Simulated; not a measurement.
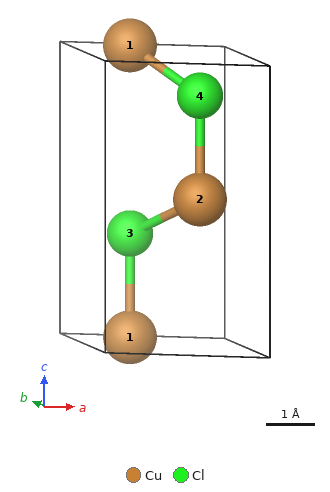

*The input geometry (ball-and-stick view of the cell of the calculation, seen slightly off an axis; atoms are numbered from 1 in the order of the input).*

## Single-point calculation of CuCl

The run: single-point calculation of CuCl (4 atoms in the cell). Method and program: DFT, PBEsol, all-electron LAPW, scalar-relativistic; levels at fixed fractional wave vectors of a strained or displaced cell, no spin polarisation.

The structure derives from an entry of the Crystallography Open Database. It belongs to a series of runs on one base structure; here: under 7 GPa. Figures and captions count atoms from 1; the log counts them from 0 in places.

### Output
```
LAPW: plane waves up to 9.707 Å⁻¹, error target 5.0e-4 eV per atom; small_component_spin mean_spin; Cl in spheres of 0.975 Å, 15 of its electrons in bands, Dirac shells []; Cu in spheres of 1.212 Å, 19 of its electrons in bands, Dirac shells [] (how accurate: hamiltonian.pseudopotentials.lapw.basis_error, Limitations)
Engine: dft, aarch64-unknown-linux-gnu
Pseudopotentials: kind: all_electron
Pseudopotential: Cu, LAPW, valence charge 19, lapw/all_electron/scalar/gaussian/Cu, Koelling and Harmon's equation, gaussian nucleus
Pseudopotential: Cl, LAPW, valence charge 15, lapw/all_electron/scalar/gaussian/Cl, Koelling and Harmon's equation, gaussian nucleus
Functional definition: PBEsol
  exchange = pbesol_x
  correlation = pbesol_c
davidson cushion auto → on  (no smearing: the cushion is to keep the highest requested band from converging to the state above it; pin scf.eigensolver.cushion to override)
Crystal: 4 atoms, lattice volume = 67.417 Å³
Basis set: ecut = 358.9760359662484 eV, 1051 PW (Γ), exchange–correlation at level 2
Bands: 41, of which v1, the nominal top of the filled ones, is band 34 counted from 1 (33 counted from 0)
Symmetry: 12 space group operations
Space group: P63mc (ITA 186), of the structure as read, at distance tolerance 4.1e-5 Å
k-points: 21 of 144 (time reversal used)
Non-local potential: Cu, projectors of the file, none
Non-local potential: Cl, projectors of the file, none
Initial density: superposition of atomic densities (chi_scale 0.1, normalization cell, long waves kept (reshape's long-wave potential 0.00 eV rms))
Initial wavefunctions: plane waves of lowest kinetic energy (no species holds an atomic orbital)
Functional: x = pbesol(κ = 0.804, μ = 0.12345679012345678), c = pbesol(β = 0.046)
iter 1 solved again at ethr=1.10e-3 eV; its pass at ethr=1.00e-1 eV (dr2=7.51e-1 eV) is discarded
SCF iter   1: F=—  HF=-115076.516038 eV  |F-HF|=—  |Δ(HF+E_count)|=         —  Δρ=3.11e-2  dr2=7.55e-1  ethr=1.10e-3  ⟨swp⟩=2.0  Hψ=5912  notcnv=0
preconditioner: auto → Resta (q_TF=auto, 2.732 Å⁻¹)  ε∞=7.8  [insulator: Δε(μ)=0.159 eV  Ē_g=10.370 eV  n_scr=22 (ndim 8)  ℏωp=27.1 eV  f_vac=0.114  ε∞_Penn≈7.8]
SCF iter   2: F=—  HF=-115077.036390 eV  |F-HF|=—  |Δ(HF+E_count)|=   5.20e-1  Δρ=1.71e-2  dr2=2.48e-1  ethr=1.10e-3  ⟨swp⟩=3.0  Hψ=2919  notcnv=0
SCF iter   3: F=—  HF=-115075.911722 eV  |F-HF|=—  |Δ(HF+E_count)|=    1.12e0  Δρ=1.05e-2  dr2=8.21e-2  ethr=3.64e-4  ⟨swp⟩=3.0  Hψ=2740  notcnv=0
SCF iter   4: F=—  HF=-115075.844916 eV  |F-HF|=—  |Δ(HF+E_count)|=   6.68e-2  Δρ=4.72e-3  dr2=1.81e-2  ethr=1.21e-4  ⟨swp⟩=2.4  Hψ=2512  notcnv=0
iter 5 solved again at ethr=1.22e-6 eV; its pass at ethr=2.66e-5 eV (dr2=8.31e-4 eV) is discarded
SCF iter   5: F=—  HF=-115075.839110 eV  |F-HF|=—  |Δ(HF+E_count)|=         —  Δρ=9.61e-4  dr2=8.29e-4  ethr=1.22e-6  ⟨swp⟩=2.0  Hψ=4548  notcnv=0
the basis was enlarged: its passes take 510.7 KiB over the memory plan, 1 of 1 planned eigensolver slots
SCF iter   6: F=—  HF=-115075.839106 eV  |F-HF|=—  |Δ(HF+E_count)|=   4.28e-6  Δρ=4.70e-4  dr2=2.06e-4  ethr=1.22e-6  ⟨swp⟩=3.0  Hψ=2624  notcnv=0
SCF iter   7: F=—  HF=-115075.839106 eV  |F-HF|=—  |Δ(HF+E_count)|=   4.65e-7  Δρ=1.60e-4  dr2=2.93e-5  ethr=3.02e-7  ⟨swp⟩=3.0  Hψ=2676  notcnv=0
SCF iter   8: F=—  HF=-115075.839106 eV  |F-HF|=—  |Δ(HF+E_count)|=   4.88e-7  Δρ=2.27e-5  dr2=3.41e-7  ethr=4.31e-8  ⟨swp⟩=3.0  Hψ=2844  notcnv=0
SCF iter   9: F=—  HF=-115075.839106 eV  |F-HF|=—  |Δ(HF+E_count)|=   2.94e-7  Δρ=6.54e-6  dr2=2.58e-8  ethr=5.02e-10  ⟨swp⟩=3.4  Hψ=2849  notcnv=0
SCF iter  10: F=—  HF=-115075.839106 eV  |F-HF|=—  |Δ(HF+E_count)|=   4.42e-8  Δρ=2.16e-6  dr2=3.02e-9  ethr=3.79e-11  ⟨swp⟩=3.3  Hψ=2895  notcnv=0
SCF iter  11: F=—  HF=-115075.839106 eV  |F-HF|=—  |Δ(HF+E_count)|=   1.92e-9  Δρ=5.60e-7  dr2=3.17e-10  ethr=7.12e-12 (applied; sched 4.44e-12)  ⟨swp⟩=3.0  Hψ=2753  notcnv=0
SCF iter  12: F=-115075.839106 eV  HF=-115075.839106 eV  |F-HF|=7.28e-11  |Δ(HF+E_count)|=  1.46e-11  Δρ=2.02e-7  dr2=4.39e-11  ethr=6.38e-12 (applied; sched 1.00e-12)  ⟨swp⟩=2.5  Hψ=2511  notcnv=0
SCF 1 converged in 12 iterations: F = -115075.839106 eV  dr2 = 4.39e-11
```

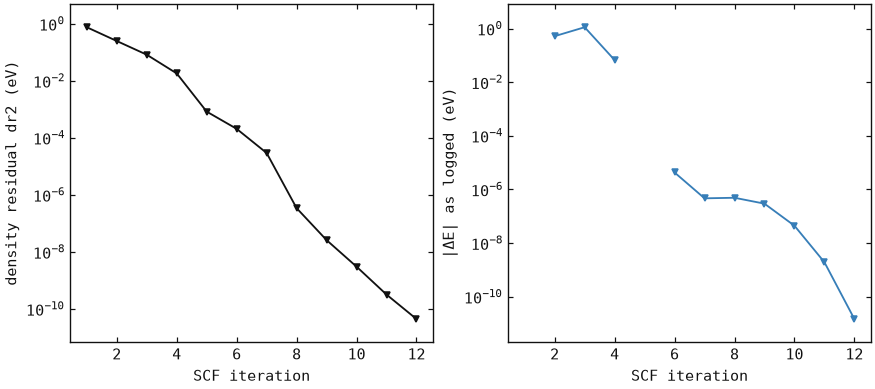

*Convergence of the self-consistent field: density residual dr2 and size of the energy change against the SCF iteration.*

The residual falls at every step.

```
NSCF: frozen V_eff on 8 k-points
SCF converged after 12 iterations
Free energy (F): -115075.839106 eV
Harris-Foulkes:  -115075.839106 eV  (|F-HF|=7.28e-11)
Internal energy: -115075.839106 eV  (E = F + TS)
E sigma→0 (E₀):  -115075.839106 eV
Fermi energy:    9.885815 eV
--- Per-component energies (eV) ---
  E_band       = -4006.300202
  E_kinetic    = 116745.456660
  E_xc         = -5107.775621
  E_electrostatic = -226713.520145  (all electrons and nuclei)
  E_smearing   = -0.000000  (= −TS)
  E_closure    = 0.000000  (closes the sum)
  E_atoms      = -115061.885598  (free atoms, spherical and without spin; not in F)
  Σ components = -115075.839106   (vs F -115075.839106, Δ=0.00e0)
  Basis errors (estimates in eV, not in F): energy 2.3e-4 per atom: plane waves 2.1e-4 (1.3e-4 summed), levels above the bands 0.0e0, relativity 1.3e-8, radial functions 2.0e-5, core shells 1.3e-10; eigenvalues (radial functions only) 5.3e-7; not estimated: angular momenta, meshes, grids; target (lapw.basis_error) 5.0e-4; muffin-tin radii Cl 0.975 Å, Cu 1.212 Å
--- Forces (eV/Å), atoms counted from 1 ---
  atom   1  Cu    -0.00000000     0.00000000     0.00027750
  atom   2  Cu    -0.00000000    -0.00000000     0.00027750
  atom   3  Cl    -0.00000000     0.00000000    -0.00027714
  atom   4  Cl     0.00000000    -0.00000000    -0.00027714
  max |Σ_I F_I| component: 7.14e-7 eV/Å
--- Stress (GPa, compression-positive) ---
        7.026621       0.000000       0.000000
        0.000000       7.026621       0.000000
        0.000000       0.000000       7.039184
  P = ⅓ Tr σ = 7.0308 GPa (70.308 kbar)
--- Band table (eV; the first three rows and the last of 21) ---
  k-point 0: bands = ["-237.6405", "-237.6405", "-176.8708", "-176.8708", "-176.8499", "-176.8499", "-176.8499", "-176.8499", "-101.4411", "-101.4410", "-59.0352", "-59.0341", "-59.0095", "-59.0095", "-59.0094", "-59.0094", "-7.9648", "-7.3451", "2.0781", "3.9734", "4.4351", "4.4351", "4.5663", "4.5663", "7.6642", "7.6642", "7.7779", "7.8846", "7.8846", "9.0035", "9.0035", "9.8219", "9.8858", "9.8858", "10.7284", "13.2622", "16.0790", "16.8112", "16.8112", "17.1277", "17.9236"]
  k-point 1: bands = ["-237.6405", "-237.6405", "-176.8708", "-176.8708", "-176.8499", "-176.8499", "-176.8499", "-176.8499", "-101.4411", "-101.4410", "-59.0350", "-59.0343", "-59.0095", "-59.0095", "-59.0094", "-59.0094", "-7.8817", "-7.4446", "2.3268", "3.6526", "4.4499", "4.4499", "4.5422", "4.5422", "7.7067", "7.7067", "7.8677", "7.8677", "7.9936", "9.1116", "9.1116", "9.2688", "9.7386", "9.7386", "11.5371", "13.1516", "15.8598", "16.6008", "16.8825", "16.8825", "17.6383"]
  k-point 2: bands = ["-237.6405", "-237.6405", "-176.8708", "-176.8708", "-176.8499", "-176.8499", "-176.8499", "-176.8499", "-101.4411", "-101.4411", "-59.0346", "-59.0346", "-59.0095", "-59.0095", "-59.0095", "-59.0095", "-7.6713", "-7.6713", "2.9558", "2.9558", "4.4915", "4.4915", "4.4915", "4.4915", "7.7990", "7.7990", "7.7990", "7.7990", "8.5553", "8.5553", "9.4067", "9.4067", "9.4067", "9.4067", "12.6210", "12.6210", "15.8589", "15.8589", "17.1666", "17.1666", "17.1666"]
  k-point 20: bands = ["-237.6405", "-237.6405", "-176.8708", "-176.8708", "-176.8499", "-176.8499", "-176.8499", "-176.8499", "-101.4410", "-101.4410", "-59.0345", "-59.0345", "-59.0104", "-59.0104", "-59.0103", "-59.0103", "-7.0794", "-7.0794", "2.7187", "2.7187", "3.3469", "3.3469", "4.3275", "4.3275", "7.6263", "7.6263", "7.8578", "7.8578", "8.1842", "8.1842", "8.3397", "8.3397", "8.7947", "8.7947", "14.4193", "14.4193", "15.2687", "15.2687", "16.7966", "16.7966", "19.2079"]
```

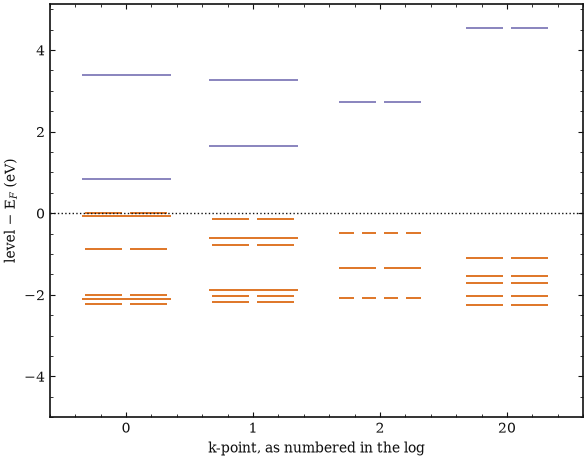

*Kohn–Sham levels near the Fermi level (dotted) at the few k-points that the log prints; levels within 0.02 eV of each other stand side by side.*

Among these points the highest filled and lowest empty levels are 0.84 eV apart, which is the gap on the mesh.

This output came from the following input.

### Input file
```yaml
crystal:
  lattice:
    - [3.5580636963, 0.0, 0.0]
    - [-1.77903184815, 3.08137354928, 0.0]
    - [0.0, 0.0, 6.14912068436]
  atoms:
    - { symbol: Cu, position: [0.333333333333, 0.666666666667, 0.014690547984] }
    - { symbol: Cu, position: [0.666666666667, 0.333333333333, 0.514690547984] }
    - { symbol: Cl, position: [0.333333333333, 0.666666666667, 0.370309452016] }
    - { symbol: Cl, position: [0.666666666667, 0.333333333333, 0.870309452016] }
kpoints:
  mp_grid: { grid: [6, 6, 4] }
scf:
  occupations: { method: fixed }
  convergence: { dr2_threshold: 1.0e-10 }
hamiltonian:
  xc: pbesol
  pseudopotentials: { kind: all_electron, lapw: { basis_error: 0.0005 } }
output:
  forces: true
  stress: true
  eigenstates:
    kpoints:
      - [0.0, 0.0, 0.0]
      - [0.0, 0.0, -0.5]
      - [-0.5, 0.0, 0.0]
      - [-0.5, 0.5, 0.0]
      - [0.0, -0.5, 0.0]
      - [-0.5, 0.0, -0.5]
      - [-0.5, 0.5, -0.5]
      - [0.0, -0.5, -0.5]
  eigenvalues: true
```

Launch command:
```bash
dft run input.yaml --threads 1 --pin off --max-ram 3072MiB --backend cpu --events-out ev --progress --plain --runs-dir out
```

### Summary

| quantity | value |
| --- | --- |
| outcome | converged |
| space group (tolerance 0.01 Å) | P6₃mc (186) |
| electrons in bands (core shells apart) | 68 |
| free energy | −115075.8391 eV |
| Fermi energy | 9.886 eV |
| gap on the k-point mesh | 0.84 eV |
| pressure | 7.03 GPa |
| largest force (length of the vector) | under 0.001 eV/Å |
| hardware | 1 thread of Arm Neoverse V2, 24 GiB of memory available, shared host |
| wall time | 48 s |
| peak memory | 0.39 GiB |

### Notes

The cell is under a pressure of 7.0 GPa at this level, so it is not at its equilibrium volume.
